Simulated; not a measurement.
# Optical spectrum of EuH2O2 (model structure), level by level

Aim: to see which settings the spectrum of EuH2O2 (model structure) depends on, and what each costs. The structure is a model built here, which may or may not match a known phase.

Main program and level: unnamed code; DFT, PBE+U, plane-wave PAW, default files, scalar-relativistic, independent-particle optical response without local fields.

**1. The structure**

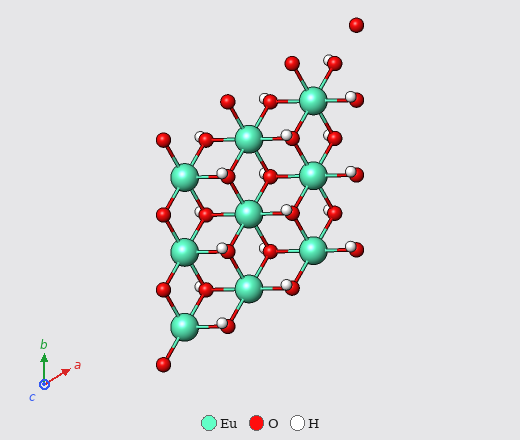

The starting structure, seen from above (europium green, oxygen red, hydrogen white). 3×3×1 cells are drawn. Bonds to atoms that aren't drawn are left out. Some periodic images of atoms are drawn too.

The cell holds 5 atoms: 1 Eu, 2 O and 2 H. Cell: a = 3.828 Å, b = 3.828 Å, c = 32.526 Å, α = 90.0°, β = 90.0°, γ = 59.2°. All Ca replaced by Eu in a single layer of CaH2O2. Vacuum lies along c. The height across the vacuum is the one that the program set for its solve, not the one typed.

Coordinates:

```cif
data_structure
_symmetry_space_group_name_H-M 'P 1'
_symmetry_Int_Tables_number 1
_cell_length_a 3.8277
_cell_length_b 3.8277
_cell_length_c 32.5257
_cell_angle_alpha 90.000
_cell_angle_beta 90.000
_cell_angle_gamma 59.240
_cell_volume 409.50
loop_
_atom_site_label
_atom_site_type_symbol
_atom_site_fract_x
_atom_site_fract_y
_atom_site_fract_z
_atom_site_occupancy
Eu1 Eu 0.32933 0.33209 0.30962 1
O2 O 0.00000 0.00000 0.34670 1
O3 O 0.66142 0.66142 0.27254 1
H4 H 0.91172 0.08851 0.37669 1
H5 H 0.57292 0.74970 0.24255 1
```

**2. Relaxation**

The structure was built or cut out here, so it is relaxed before any spectrum is computed.

This step: DFT, PBE+U, plane-wave PAW, default files, scalar-relativistic, relaxation.

input.yaml reads:

```yaml
crystal:
  lattice:
    - [3.82770108, 0.0, 0.0]
    - [1.95767359, 3.2891959, 0.0]
    - [0.0, 0.0, 20.14121473]
  atoms:
    - { symbol: Eu, position: [0.32933318, 0.33209018, 0.5], spin: 7.0 }
    - { symbol: O, position: [0.0, 0.0, 0.5598824] }
    - { symbol: O, position: [0.66142336, 0.66142336, 0.4401176] }
    - { symbol: H, position: [0.91172372, 0.08850572, 0.60830592] }
    - { symbol: H, position: [0.57291764, 0.74969964, 0.39169408] }
  periodic: [true, true, false]
magnetization:
  spin_polarized: true
kpoints:
  mp_grid: { grid: [8, 8, 1] }
scf:
  occupations: { method: fermi_dirac, width: 0.05 }
hamiltonian:
  xc: pbe
  pseudopotentials: { kind: paw }
  hubbard: [{ species: Eu, l: f, u_eff: 6 }]
output:
  forces: true
  stress: true
relax:
  f_tol: 0.02
  max_steps: 50
  cell: {}
```

Command:

```bash
$ dft run input.yaml --threads 4 --pin off --max-ram 8192MiB --backend cpu --events-out ev --progress --plain --runs-dir out
```

Numbers of over 12 decimals in the logs are rounded to 6 here.

The program printed:

```text
[...]
cell:  # Å, volume = 432.3642 Å³
    - [3.917950, -0.025660, 0]
    - [1.981781, 3.379872, 0]
    - [0, 0, 32.525651]
  atoms:
    - { symbol: Eu, position: [0.295084, 0.366339, 0.309620] }
    - { symbol: O, position: [-0.038229, 0.033024, 0.346260] }
    - { symbol: O, position: [0.628399, 0.699653, 0.272981] }
    - { symbol: H, position: [0.961758, 0.033038, 0.376021] }
    - { symbol: H, position: [0.628386, 0.699665, 0.243220] }
[key lines of the parts left out:]
SCF converged after 8 iterations
Magnetization: 7.0000 μB (19.0000 up, 12.0000 down)
Free energy (F): -9936.747031 eV
Fermi energy:    -1.981467 eV
P = ½ c Tr σ = -0.0000 N/m
```

Elapsed: 84 s, on 4 threads of Intel Xeon 6975P-C (Granite Rapids), shared host; peak memory 1.1 GiB; 5.2 min of CPU time.

With the open boundary the program solves in a cell lengthened to 32.5 Å along the normal; volumes below are of that cell.

The steps of the relaxation:

```
step  energy less that of the first step (eV)  largest force component (eV/Å)  volume (Å³)
   1                                   0.0000                          2.4769       409.50
   2                                  -0.0843                          2.2889       420.46
   3                                   0.0229                          3.9631       415.70
   4                                  -0.2218                          0.5078       421.19
   5                                  -0.2333                          0.1252       425.77
   6                                  -0.2339                          0.0060       428.48
   7                                  -0.2338                          0.0014       428.79
  8*                                  -0.2480                          0.0012       428.79
   9                                  -0.2472                          0.0046       431.51
 10*                                  -0.2488                          0.0043       431.51
  11                                  -0.2483                          0.0210       432.39
  12                                  -0.2483                          0.0002       432.36
 13*                                  -0.2489                          0.0001       432.36
 13*                                  -0.2489                          0.0001       432.36
```

Relaxation steps marked * repeat the geometry before them on a plane-wave basis chosen anew for their cell, so energy and pressure can jump there. Relaxation step 3 was tried and not accepted.

Forces are held to the 2 operations that the run works with; a distortion that breaks them can't arise in this run.

```
cell as run  before  after  change
      a (Å)   3.828  3.918  +2.4 %
      b (Å)   3.828  3.918  +2.4 %
      γ (°)   59.24  59.99  +1.3 %
```

The atoms that moved most (Å, along periodic axes as changes of fractional coordinates times the final cell, across vacuum about the mean position):

```
atom      dx      dy      dz  length
  H4   0.086  -0.189  -0.022   0.209
  H5   0.118  -0.171   0.022   0.209
  O2  -0.084   0.113  -0.014   0.141
  O3  -0.054   0.130   0.014   0.141
 Eu1  -0.066   0.117   0.000   0.134
```

The relaxation ends with a largest force component of 7.7e-5 eV/Å.

**3. Spectrum**

With the density converged, the vertical transitions are summed over the zone.

This step: DFT, PBE+U, plane-wave PAW, default files, scalar-relativistic, independent-particle optical response without local fields.

input.yaml reads:

```yaml
crystal:
  lattice:
    - [3.9179499025, -0.0256604847, 0.0]
    - [1.9817808474, 3.3798719756, 0.0]
    - [0.0, 0.0, 19.32]
  atoms:
    - { symbol: Eu, position: [0.2950841192, 0.3663392408, 0.5], spin: 7.0 }
    - { symbol: O, position: [-0.0382292852, 0.0330241293, 0.5616836109] }
    - { symbol: O, position: [0.6283992307, 0.6996526452, 0.4383163891] }
    - { symbol: H, position: [0.9617582648, 0.0330377895, 0.6117866296] }
    - { symbol: H, position: [0.6283855705, 0.6996650952, 0.3882133704] }
magnetization:
  spin_polarized: true
kpoints:
  mp_grid: { grid: [8, 8, 1] }
scf:
  occupations: { method: gaussian, width: 0.02 }
hamiltonian:
  xc: pbe
  pseudopotentials: { kind: paw }
  hubbard: [{ species: Eu, l: f, u_eff: 6 }]
output:
  optics:
    e_range: [0, 12]
    de: 0.05
    sigma: 0.1
    nscf_kmesh: { grid: [12, 12, 1] }
    bands: { spectra_wanted_up_to: 12 }
```

The program printed:

```text
[...]
Crystal: 5 atoms, lattice volume = 256.821 Å³
Basis set: ecut = 420 eV, 5081 PW (Γ)
Bands: 29, of which v1, the nominal top of the filled ones, is band 16 counted from 1 (15 counted from 0)
[...]
k-points: 21 of 64 (time reversal used)
[...]
SCF 1 converged in 9 iterations: F = -9936.747230 eV  dr2 = 5.66e-13
[...]
SCF converged after 16 iterations (7 of them in the search for the orbital order of the open f shells)
Magnetization: 7.0000 μB (19.0000 up, 12.0000 down)
[...]
Free energy (F): -9936.747230 eV
[...]
Fermi energy:    0.279088 eV
[...]
(head of the table of spectra)
# eps_inf(xx yy zz) = 1.585876 1.585924 1.521467
# eps_inf_bands = all
# eps_inf_summed_bands(xx yy zz) = 1.538377 1.538423 1.483009
# eps_inf_completed(xx yy zz) = 1.585876 1.585924 1.521467
# k_sum = mesh_cells
# eps2_relative_error = 0.0013
# eps_inf_relative_error = 0.0050
# f_sum_n_eff(xx yy zz) = 14.225875 14.225564 16.367745 of n_electrons = 31.000000
# f_sum_n_eff_momentum_only(xx yy zz) = 17.437031 17.437548 19.549436
# n_bands = 61
# n_bands_set_by = photon_energy
# valid_up_to_ev = 16.500947
# evaluated_top_ev = 57.900000
# all_electron_strengths = true
# band_completion = completed
# lanczos_steps = 9
# wanted_up_to_ev = 12.000000
# change_inside_cells = 0.0005 (estimated)
```

The job ended after 51 s (4 threads; peak memory 2.2 GiB).

Numbers from this step:

```
magnetization                                         : 7 μB
absolute magnetization                                : 7.099 μB
site moments                                          : 6.769, -0.01095, -0.01095, 3.14e-4, 3.14e-4 μB
static polarisability along x                         : 0.9007 Å
onset (0.5 % absorbance, or the direct gap if higher) : 3.565 eV
strongest absorbance peak                             : 11.23 eV
peak absorbance                                       : 9.139 %
least direct gap on the mesh                          : 1.236 eV
bands summed                                          : 61
spectra valid up to                                   : 16.50 eV
program's estimate of the k-sum error in Im epsilon   : 0.13 %
electrons in the f-sum                                : 14.23
```

The absorbance of the free sheet, E ∥ x or y has structure finer than the step of the table below, so its rows give means over 0.5 eV, whole bins alone (the curve runs from 0 to 12 eV). Peaks (eV: height): 4.20: 2.55, 7.95: 5.70, 11.25: 9.10, 11.70: 7.75.

The absorbance of the free sheet, E ∥ x or y by photon energy; means over each step:

```
photon energy (eV)  absorbance of the free sheet, E ∥ x or y (%)
               0.5                                             0
               1.0                                       0.00930
               1.5                                        0.0781
               2.0                                        0.0697
               2.5                                        0.0996
               3.0                                         0.114
               3.5                                         0.417
               4.0                                          2.01
               4.5                                          2.19
               5.0                                          1.85
               5.5                                          1.64
               6.0                                          1.51
               6.5                                          2.28
               7.0                                          3.63
               7.5                                          4.25
               8.0                                          5.27
               8.5                                          3.79
               9.0                                          3.27
               9.5                                          3.72
              10.0                                          4.92
              10.5                                          5.85
              11.0                                          7.81
              11.5                                          7.44
```

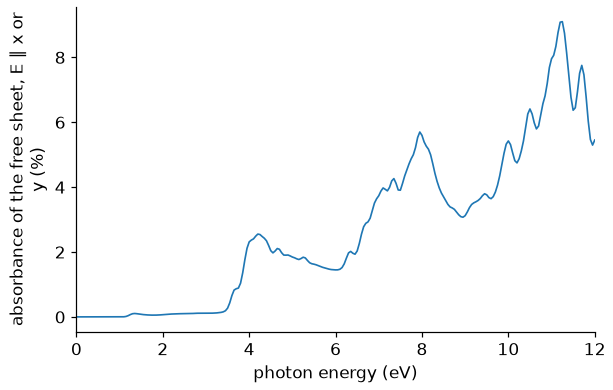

Absorbance of the free sheet, E ∥ x or y, plotted against photon energy.

**4. Functional LDA**

The cell stays as it is, so only the potential changes with the functional.

This step: DFT, LDA+U, plane-wave PAW, default files, scalar-relativistic, independent-particle optical response without local fields.

input.yaml: that of step 3 with these lines changed.

```diff
@@ -18,3 +18,3 @@
 hamiltonian:
-  xc: pbe
+  xc: lda
   pseudopotentials: { kind: paw }
```

The program printed:

```text
[...]
Crystal: 5 atoms, lattice volume = 256.821 Å³
Basis set: ecut = 420 eV, 5081 PW (Γ)
Bands: 29, of which v1, the nominal top of the filled ones, is band 16 counted from 1 (15 counted from 0)
[...]
k-points: 21 of 64 (time reversal used)
[...]
SCF 1 converged in 10 iterations: F = -9710.733794 eV  dr2 = 1.99e-12
[...]
SCF converged after 17 iterations (7 of them in the search for the orbital order of the open f shells)
Magnetization: 7.0000 μB (19.0000 up, 12.0000 down)
[...]
Free energy (F): -9710.733794 eV
[...]
Fermi energy:    0.027787 eV
[...]
(head of the table of spectra)
# eps_inf(xx yy zz) = 1.624778 1.624827 1.534914
# eps_inf_bands = all
# eps_inf_summed_bands(xx yy zz) = 1.578541 1.578588 1.497235
# eps_inf_completed(xx yy zz) = 1.624778 1.624827 1.534914
# k_sum = mesh_cells
# eps2_relative_error = 0.0014
# eps_inf_relative_error = 0.0044
# f_sum_n_eff(xx yy zz) = 14.401126 14.400640 16.457563 of n_electrons = 31.000000
# f_sum_n_eff_momentum_only(xx yy zz) = 17.642249 17.642331 19.644677
# n_bands = 61
# n_bands_set_by = photon_energy
# valid_up_to_ev = 16.685364
# evaluated_top_ev = 57.900000
# all_electron_strengths = true
# band_completion = completed
# lanczos_steps = 10
# wanted_up_to_ev = 12.000000
# change_inside_cells = 0.0005 (estimated)
```

It took 53 s on 4 threads; peak memory 2.2 GiB; 3.4 min of CPU time.

Read-outs, printed or worked out from the files:

* absolute magnetization: 7.105 μB
* site moments: 6.759, -0.01180, -0.01180, 2.69e-4, 2.69e-4 μB
* static polarisability along x: 0.9606 Å
* onset (0.5 % absorbance, or the direct gap if higher): 3.323 eV
* strongest absorbance peak: 11.15 eV
* peak absorbance: 9.896 %
* least direct gap on the mesh: 1.182 eV
* spectra valid up to: 16.69 eV
* program's estimate of the k-sum error in Im epsilon: 0.14 %
* electrons in the f-sum: 14.40

The absorbance of the free sheet has structure finer than the step of the table below, so its rows give means over 0.5 eV, whole bins alone (the curve runs from 0 to 12 eV). Peaks (eV: height): base run 4.20: 2.55, 7.95: 5.70, 11.25: 9.10, 11.70: 7.75; functional LDA 4.15: 2.95, 7.80: 6.04, 11.15: 9.90.

The runs together. Absorbance of the free sheet against photon energy; means over each step:

```
photon energy (eV)  base run (%)  functional LDA (%)
               0.5             0                   0
               1.0       0.00930              0.0209
               1.5        0.0781              0.0859
               2.0        0.0697              0.0774
               2.5        0.0996               0.123
               3.0         0.114               0.161
               3.5         0.417               0.782
               4.0          2.01                2.38
               4.5          2.19                2.17
               5.0          1.85                1.78
               5.5          1.64                1.74
               6.0          1.51                2.08
               6.5          2.28                2.56
               7.0          3.63                3.72
               7.5          4.25                4.86
               8.0          5.27                5.32
               8.5          3.79                3.38
               9.0          3.27                3.10
               9.5          3.72                3.91
              10.0          4.92                5.20
              10.5          5.85                6.31
              11.0          7.81                8.55
              11.5          7.44                6.87
```

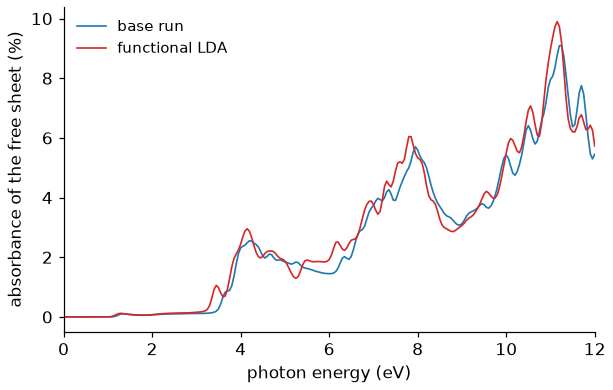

Absorbance of the free sheet, plotted against photon energy.

The static polarisability goes from 0.901 to 0.961 Å, the least direct gap goes from 1.24 to 1.18 eV and the onset goes from 3.56 to 3.32 eV, at about the same cost.

(Continued in part 2 of 2.)

[Logs are printed without paths, hosts, clocks, repeated set-up lines and the standing remarks that a program may print on its own settings, such as how far it seeks lower states.]

[Hosts, paths, dates, database ids (printed as entryN), source tags and the programs' standing remarks are cut or masked in the printed files.]
